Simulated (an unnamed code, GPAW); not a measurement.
# Accuracy in the optics of MoSeS (model structure)

Settings are changed, step by step, from a base run on MoSeS (model structure). The structure is a model built here, which may or may not match a known phase. The cell is first relaxed with the unnamed code.

Calculated with GPAW 26.7.0; DFT, PBE, plane-wave PAW (GPAW data sets), scalar-relativistic, RPA, optical limit.

## 1. The structure

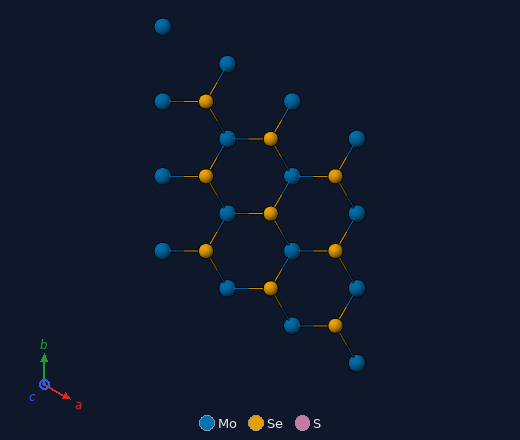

The starting structure, seen from above (molybdenum blue, selenium orange, sulfur pink). 3×3×1 cells are drawn. Bonds to atoms that aren't drawn are left out. S lies hidden behind other atoms in this view. Some periodic images of atoms are drawn too.

The cell holds 3 atoms: 1 Mo, 1 Se and 1 S. Cell: a = 3.287 Å, b = 3.287 Å, c = 30.293 Å, α = 90.0°, β = 90.0°, γ = 120.0°. The S of the upper face replaced by Se in a single layer of MoS2. Vacuum lies along c. The height across the vacuum is the one that the program set for its solve, not the one typed.

## 2. Relaxation

The structure was built or cut out here, so it is relaxed before any spectrum is computed.

This step: DFT, PBE, plane-wave PAW, default files, scalar-relativistic, relaxation (unnamed code).

input.yaml

```yaml
crystal:
  lattice:
    - [3.2865315916, 2.9e-09, 0.0]
    - [-1.6432657983, 2.8462198472, 0.0]
    - [0.0, 0.0, 19.130296]
  atoms:
    - { symbol: Mo, position: [0.0, 0.0, 0.5] }
    - { symbol: Se, position: [0.6666666667, 0.3333333333, 0.5848495] }
    - { symbol: S, position: [0.6666666667, 0.3333333333, 0.4151505] }
  periodic: [true, true, false]
kpoints:
  mp_grid: { grid: [8, 8, 1] }
scf:
  occupations: { method: fermi_dirac, width: 0.05 }
hamiltonian:
  xc: pbe
output:
  forces: true
  stress: true
  write_density: true
  write_potential: true
  elf: true
  volumetric_format: npy
relax:
  f_tol: 0.02
  max_steps: 50
  cell: {}
```

Started as:

```
$ dft run input.yaml --threads 1 --pin off --max-ram 4096MiB --backend cpu --events-out ev --progress --plain --runs-dir out
```

Numbers of over 12 decimals in the logs are rounded to 6 here.

The program printed:

```text
[...]
F+E_penalty+E_count = -11329.49409165 eV   max|allowed force component| = 7.472e-4 eV/Å   (the final SCF, on the basis selected at the relaxed cell)
  cell:  # Å, volume = 277.3102 Å³
    - [3.251232, 2.862299156194814e-9, 0]
    - [-1.625616, 2.815650, 0]
    - [0, 0, 30.292784]
  atoms:
    - { symbol: Mo, position: [6.101888331751648e-17, 3.766760775883917e-17, 0.313821] }
    - { symbol: Se, position: [0.666667, 0.333333, 0.370071] }
    - { symbol: S, position: [0.666667, 0.333333, 0.263378] }
[key lines of the parts left out:]
SCF converged after 7 iterations
Free energy (F): -11329.494092 eV
Fermi energy:    -4.821844 eV
P = ½ c Tr σ = 0.0013 N/m
```

Elapsed: 35 s, on 1 thread of Arm Neoverse V2, shared host; peak memory 0.46 GiB.

With the open boundary the program solves in a cell lengthened to 30.3 Å along the normal; volumes below are of that cell.

The steps of the relaxation:

| step | energy less that of the first step (eV) | largest force component (eV/Å) | volume (Å³) |
| --- | --- | --- | --- |
| 1 | 0.0000 | 2.2898 | 283.36 |
| 2 | -0.0886 | 1.2241 | 277.66 |
| 3 | -0.1159 | 0.1176 | 277.28 |
| 4 | -0.1165 | 0.0342 | 277.28 |
| 5 | -0.1165 | 0.0008 | 277.31 |
| 6* | -0.1164 | 0.0007 | 277.31 |

Relaxation steps marked * repeat the geometry before them on a plane-wave basis chosen anew for their cell, so energy and pressure can jump there.

Forces are held to the 6 operations that the run works with; a distortion that breaks them can't arise in this run.

| cell as run | before | after | change |
| --- | --- | --- | --- |
| a (Å) | 3.287 | 3.251 | -1.1 % |
| b (Å) | 3.287 | 3.251 | -1.1 % |

The atoms that moved most (Å, along periodic axes as changes of fractional coordinates times the final cell, across vacuum about the mean position):

| atom | dx | dy | dz | length |
| --- | --- | --- | --- | --- |
| Mo1 | 0.000 | 0.000 | -0.059 | 0.059 |
| S3 | 0.000 | 0.000 | 0.036 | 0.036 |
| Se2 | 0.000 | 0.000 | 0.022 | 0.022 |

The relaxed structure:

```xyz
3
Lattice="3.2512 0.0000 0.0000 -1.6256 2.8156 0.0000 0.0000 0.0000 30.2928" Properties=species:S:1:pos:R:3
Mo    0.0000    0.0000    9.5065
Se    1.6256    0.9385   11.2105
S     1.6256    0.9385    7.9784
```

The relaxation ends with a largest force component of 7.5e-4 eV/Å.

## 3. Ground state

First the ground state: is it a metal or has it a gap?

This step: DFT, PBE, plane-wave PAW (GPAW data sets), scalar-relativistic, ground state (GPAW 26.7.0).

The cell differs from the one that the last finished run ended in (c 30.293 → 19.130 Å).

gs.py

```python
from ase import Atoms
from ase.dft.bandgap import bandgap
from gpaw import GPAW, PW, FermiDirac

atoms = Atoms(['Mo', 'Se', 'S'],
              cell=[[3.251232339306, 0.000000002864, 0.000000000000],
                    [-1.625616172134, 2.815649798012, 0.000000000000],
                    [0.000000000000, 0.000000000000, 19.130296000000]],
              scaled_positions=[[0.000000000000, 0.000000000000, 0.495402978200],
                                [0.666666666667, 0.333333333333, 0.584474244100],
                                [0.666666666667, 0.333333333333, 0.415525755900]],
              pbc=[True, True, False])
atoms.calc = GPAW(mode=PW(450), xc='PBE', kpts={'size': (8, 8, 1), 'gamma': True},
                  occupations=FermiDirac(0.05), maxiter=150, txt='gs.txt')
print('energy (eV)', atoms.get_potential_energy())
print('Fermi level (eV)', atoms.calc.get_fermi_level())
print('valence electrons', atoms.calc.get_number_of_electrons())
print('gap (eV)', bandgap(atoms.calc, output=None)[0])
print('direct gap (eV)', bandgap(atoms.calc, direct=True, output=None)[0])
atoms.calc.write('gs.gpw')
```

Started as:

```
$ OMP_NUM_THREADS=1 python gs.py
```

The program printed:

```text
__  _  _
 | _ |_)|_||  |
 |__||  | ||/\| - 26.7.0

Versions:
  Python: 3.12.14
  ASE:    3.29.0
  Numpy:  2.5.5
  Scipy:  1.18.1
  Libxc:  7.0.0

Input parameters:
  mode=PW(ecut=450.000000),
  kpts=MonkhorstPack(size=(8, 8, 1), gamma=True),
  maxiter=150,
  occupations=Occupations(name='fermi-dirac', width=0.05, fixmagmom=False),
  xc=XC(name='PBE')

Diagonalizing LCAO Hamiltonian
Converting LCAO to pw mode

[...]
|         18 |         4.184 |     0.000 |
|         19 |         4.517 |     0.000 |

Gap: 1.693 eV
Transition (v -> c):
  (s=0, k=0, n=12, [0.00, 0.00, 0.00]) -> (s=0, k=6, n=13, [0.38, 0.38, 0.00])
Direct/indirect transitions are different
Direct gap: 1.804 eV
Transition at: (s=0, k=6, n=12, [0.38, 0.38, 0.00])
vacuum-level: 4.352  # V

--- standard output ---
energy (eV) -21.166509
Fermi level (eV) -0.484225
valence electrons 26.0
gap (eV) 1.692504
direct gap (eV) 1.803851
[key lines of the parts left out:]
Converged in 12 steps
Free energy:     -21.166509
dipole moment: (-2.187815, -12.773035, 0.053115)  # |e|*Ang
```

This step gave:

* energy: -21.17 eV
* Fermi energy: -0.4842 eV
* gap on the k-mesh: 1.693 eV
* direct gap on the mesh: 1.804 eV
* electrons: 26

There is a gap, 1.69 eV on this mesh (points off the mesh can give less), so no carriers' term is needed.

## 4. Bands for the response

At the fixed density, many empty bands are solved on the mesh of the response, since the spectrum sums over them.

This step: DFT, PBE, plane-wave PAW (GPAW data sets), scalar-relativistic, bands at fixed density (GPAW 26.7.0).

nscf.py

```python
from ase.dft.bandgap import bandgap
from gpaw import GPAW, FermiDirac

calc = GPAW('gs.gpw').fixed_density(kpts={'size': (20, 20, 1), 'gamma': True}, nbands=52, convergence={'bands': 46},
                                    occupations=FermiDirac(0.001), txt='nscf.txt')
print('gap (eV)', bandgap(calc, output=None)[0])
print('direct gap (eV)', bandgap(calc, direct=True, output=None)[0])
print('top band over the Fermi level (eV)', min(calc.get_eigenvalues(kpt=k)[45] for k in range(len(calc.get_ibz_k_points()))) - calc.get_fermi_level())
calc.write('full.gpw', mode='all')
```

Started as:

```
$ OMP_NUM_THREADS=1 python nscf.py
```

The program printed:

```text
Diagonalizing LCAO Hamiltonian
Converting LCAO to pw mode
convergence criteria:
- Maximum integral of absolute [eigenst]ate change: 4e-08 eV^2 / valence electron
maximum number of iterations: 150

SCF iterations
|iter     |      energy | eigst |  dens |
|iter:   1||             | +3.40 |       |
|iter:   2||             | +2.06 |       |
|iter:   3||             | +1.16 |       |
[...]
|iter:  14||             | -6.73 |       |
|iter:  15||             | -7.09 |       |
|iter:  16||             | -7.48c|       |
SCF steps: 16
  __  _  _
 | _ |_)|_||  |
 |__||  | ||/\| - 26.7.0

Versions:
  Python: 3.12.14
  ASE:    3.29.0
  Numpy:  2.5.5
  Scipy:  1.18.1
  Libxc:  7.0.0

Input parameters:
  mode=PW(ecut=450.000000),
  convergence={'bands': 46},
  gpts=array([16, 16, 96]),
  kpts=MonkhorstPack(size=(20, 20, 1), gamma=True),
  maxiter=150,
  nbands=52,
  occupations=Occupations(name='fermi-dirac', width=0.001, fixmagmom=False),
  parallel={},
  xc=XC(name='PBE')

--- standard output ---
gap (eV) 1.570645
direct gap (eV) 1.600065
top band over the Fermi level (eV) 17.397729
```

Read-outs, printed or worked out from the files:

```
gap on the k-mesh      : 1.571 eV
direct gap on the mesh : 1.600 eV
```

## 5. Dielectric function, RPA

Local fields let the induced charge screen the field inside the cell, which as a rule lowers ε, most along directions where the density is uneven.

This step: DFT, PBE, plane-wave PAW (GPAW data sets), scalar-relativistic, RPA, optical limit (GPAW 26.7.0).

df.py

```python
from gpaw.response.df import DielectricFunction

df = DielectricFunction('full.gpw', frequencies={'type': 'nonlinear', 'domega0': 0.03, 'omega2': 8},
                        ecut=50,
                        eta=0.05,
                        nbands=46,
                        truncation='2D',
                        txt='df.txt')
for direction in ['x', 'z']:
    df.get_polarizability(xc='RPA', direction=direction, filename=f'df_{direction}.csv')
```

Started as:

```
$ OMP_NUM_THREADS=1 python df.py
```

The program printed:

```text
Using integrator: PointIntegrator
NonLinearFrequencyDescriptor(from 0.000 to 84.484 eV, 525 points)
Nonperiodic BCs:  [False False  True]
Using integrator: PointIntegrator
NonLinearFrequencyDescriptor(from 0.000 to 84.484 eV, 525 points)
Nonperiodic BCs:  [False False  True]

Calculating chi0 body with:
    Ground state adapter containing:
    Number of spins: 1
    Number of kpoints: 400
    Number of irreducible kpoints: 44
    Number of completely occupied states: 13
    Number of partially occupied states: 13

    Linear response parametrization:
    q_c: [0.0, 0.0, 0.0]
[...]
Calculating chi0 optical extensions with:
    Ground state adapter containing:
    Number of spins: 1
    Number of kpoints: 400
    Number of irreducible kpoints: 44
    Number of completely occupied states: 13
    Number of partially occupied states: 13

    Linear response parametrization:
    Number of frequency points: 525
    Planewave cutoff: 50.0
    Number of bands: 46
    Number of planewaves: 125
    Broadening (eta): 0.05
Integrating chi0 head and wings.

Symmetries of q_c:
    Direct symmetries (Uq -> q): 6
    Indirect symmetries (TUq -> q): 6
In total 12 allowed symmetries.

44 groups of equivalent kpoints. 89.0% reduction.

Integral kind: spectral function wings
```

Numbers from this step:

```
static polarisability along x : 6.758 Å
```

The absorbance of the free sheet, E ∥ x has structure finer than the step of the table below, so its rows give means over 1 eV, whole bins alone (the curve runs from 0 to 17.4 eV). Peaks (eV: height): 2.9: 23.7, 3.6: 19.8, 3.9: 17.5, 4.7: 14.9, 6.1: 14.8, 9.0: 9.04, 10.2: 14.2.

Sum at mesh points, not converged in k; values under the direct gap are tails of Lorentzian lines. The absorbance of the free sheet, E ∥ x by photon energy; means over each step:

| photon energy (eV) | absorbance of the free sheet, E ∥ x (%) |
| --- | --- |
| 1 | 0.132 |
| 2 | 5.21 |
| 3 | 16.6 |
| 4 | 15.1 |
| 5 | 12.3 |
| 6 | 12.2 |
| 7 | 7.67 |
| 8 | 5.35 |
| 9 | 7.34 |
| 10 | 11.5 |
| 11 | 11.0 |
| 12 | 9.02 |
| 13 | 8.19 |
| 14 | 6.61 |
| 15 | 5.91 |
| 16 | 4.50 |

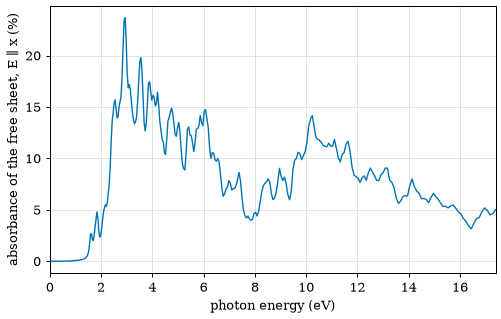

Absorbance of the free sheet, E ∥ x against photon energy.

## 6. Fewer bands

The geometry of step 5 again, with the band count changed.

How many empty bands does the window need?

Changes to df.py since step 5:

```diff
@@ -5,6 +5,6 @@
                         eta=0.05,
-                        nbands=46,
+                        nbands=24,
                         truncation='2D',
                         txt='df.txt')
-for direction in ['x', 'z']:
+for direction in ['x']:
     df.get_polarizability(xc='RPA', direction=direction, filename=f'df_{direction}.csv')
```

Started as:

```
$ OMP_NUM_THREADS=1 python df.py
```

The program printed:

```text
Using integrator: PointIntegrator
NonLinearFrequencyDescriptor(from 0.000 to 72.254 eV, 509 points)
Nonperiodic BCs:  [False False  True]
Using integrator: PointIntegrator
NonLinearFrequencyDescriptor(from 0.000 to 72.254 eV, 509 points)
Nonperiodic BCs:  [False False  True]

Calculating chi0 body with:
    Ground state adapter containing:
    Number of spins: 1
    Number of kpoints: 400
    Number of irreducible kpoints: 44
    Number of completely occupied states: 13
    Number of partially occupied states: 13

    Linear response parametrization:
    q_c: [0.0, 0.0, 0.0]
[...]
Calculating chi0 optical extensions with:
    Ground state adapter containing:
    Number of spins: 1
    Number of kpoints: 400
    Number of irreducible kpoints: 44
    Number of completely occupied states: 13
    Number of partially occupied states: 13

    Linear response parametrization:
    Number of frequency points: 509
    Planewave cutoff: 50.0
    Number of bands: 24
    Number of planewaves: 125
    Broadening (eta): 0.05
Integrating chi0 head and wings.

Symmetries of q_c:
    Direct symmetries (Uq -> q): 6
    Indirect symmetries (TUq -> q): 6
In total 12 allowed symmetries.

44 groups of equivalent kpoints. 89.0% reduction.

Integral kind: spectral function wings
```

Numbers from this step:

| Quantity | Value |
| --- | --- |
| static polarisability along x | 6.595 Å |

The runs together. The absorbance of the free sheet by photon energy; read off at these points:

| photon energy (eV) | base run (%) | fewer bands (%) |
| --- | --- | --- |
| 0.0 | 0 | 0 |
| 1.0 | 0.0698 | 0.0690 |
| 2.0 | 2.80 | 2.74 |
| 3.0 | 19.8 | 20.0 |
| 3.6 | 18.2 | 18.2 |
| 4.0 | 15.9 | 15.9 |
| 4.7 | 14.4 | 14.4 |
| 5.0 | 13.2 | 13.2 |
| 6.0 | 14.0 | - |
| 7.0 | 7.77 | - |
| 8.0 | 4.71 | - |
| 9.0 | 8.53 | - |
| 10.0 | 11.2 | - |
| 11.0 | 11.2 | - |
| 12.0 | 8.11 | - |
| 13.0 | 8.60 | - |
| 14.0 | 6.90 | - |
| 15.0 | 6.47 | - |
| 16.0 | 4.67 | - |
| 17.0 | 5.09 | - |

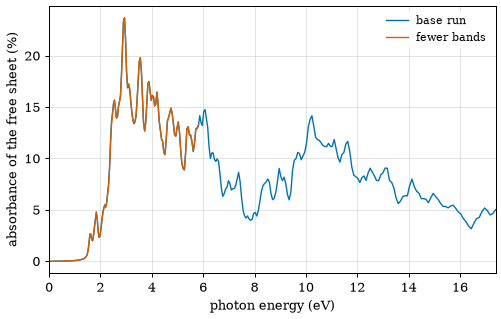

Absorbance of the free sheet, plotted against photon energy.

The static polarisability goes from 6.76 to 6.59 Å.

## 7. Another setting tried

In this try the input is made faulty on purpose, to show what that does.

Changes to df.py since step 6:

```diff
@@ -4,4 +4,4 @@
                         ecut=50,
-                        eta=0.05,
-                        nbands=24,
+                        eta=2.0,
+                        nbands=46,
                         truncation='2D',
```

Started as:

```
$ OMP_NUM_THREADS=1 python df.py
```

The program printed:

```text
Using integrator: PointIntegrator
NonLinearFrequencyDescriptor(from 0.000 to 84.484 eV, 525 points)
Nonperiodic BCs:  [False False  True]
Using integrator: PointIntegrator
NonLinearFrequencyDescriptor(from 0.000 to 84.484 eV, 525 points)
Nonperiodic BCs:  [False False  True]

Calculating chi0 body with:
    Ground state adapter containing:
    Number of spins: 1
    Number of kpoints: 400
    Number of irreducible kpoints: 44
    Number of completely occupied states: 13
    Number of partially occupied states: 13

    Linear response parametrization:
    q_c: [0.0, 0.0, 0.0]
    Number of frequency points: 525
    Planewave cutoff: 50.0
    Number of bands: 46
    Number of planewaves: 125
    Broadening (eta): 2.0

Integrating chi0 body.

Symmetries of q_c:
    Direct symmetries (Uq -> q): 6
    Indirect symmetries (TUq -> q): 6
In total 12 allowed symmetries.

44 groups of equivalent kpoints. 89.0% reduction.

Integral kind: spectral function

Calculating chi0 optical extensions with:
    Ground state adapter containing:
    Number of spins: 1
    Number of kpoints: 400
    Number of irreducible kpoints: 44
    Number of completely occupied states: 13
    Number of partially occupied states: 13

    Linear response parametrization:
    Number of frequency points: 525
    Planewave cutoff: 50.0
    Number of bands: 46
    Number of planewaves: 125
    Broadening (eta): 2.0
Integrating chi0 head and wings.

Symmetries of q_c:
    Direct symmetries (Uq -> q): 6
    Indirect symmetries (TUq -> q): 6
In total 12 allowed symmetries.

44 groups of equivalent kpoints. 89.0% reduction.

Integral kind: spectral function wings
```

The run finished. A setting was moved off its sound value on purpose, so it serves as a test and not as the result.

The fault put into the input: a broadening of electronvolts.

The base run's input doesn't have this fault.

The static polarisability goes from 6.76 to 4.97 Å. The lines are 2 eV wide here and 0.05 eV there, which moves peaks by itself.

The absorbance of the free sheet has structure finer than the step of the table below, so its rows give means over 1 eV, whole bins alone (the curve runs from 0 to 17.4 eV). Peaks (eV: height): sound run 2.9: 23.7, 3.6: 19.8, 3.9: 17.5, 4.7: 14.9, 6.1: 14.8, 9.0: 9.04, 10.2: 14.2; this run 5.5: 9.46.

The runs together. The absorbance of the free sheet by photon energy; means over each step:

| photon energy (eV) | sound run (%) | this run (%) |
| --- | --- | --- |
| 1 | 0.132 | 0.836 |
| 2 | 5.21 | 3.17 |
| 3 | 16.6 | 6.25 |
| 4 | 15.1 | 8.46 |
| 5 | 12.3 | 9.35 |
| 6 | 12.2 | 9.35 |
| 7 | 7.67 | 8.89 |
| 8 | 5.35 | 8.49 |
| 9 | 7.34 | 8.51 |
| 10 | 11.5 | 8.77 |
| 11 | 11.0 | 8.82 |
| 12 | 9.02 | 8.48 |
| 13 | 8.19 | 7.92 |
| 14 | 6.61 | 7.28 |
| 15 | 5.91 | 6.66 |
| 16 | 4.50 | 6.11 |

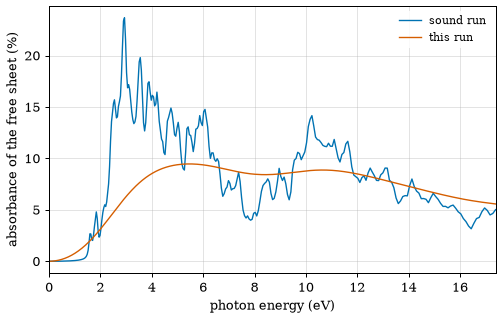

Absorbance of the free sheet against photon energy.

(Part 1 of 2 ends here.)

[Machine, clock and banner lines and Python warnings are left out of the logs.]

[Logs are printed without paths, hosts, clocks, repeated set-up lines and the standing remarks that a program may print on its own settings, such as how far it seeks lower states.]

[Hosts, paths, dates, database ids (printed as entryN), source tags and the programs' standing remarks are cut or masked in the printed files.]
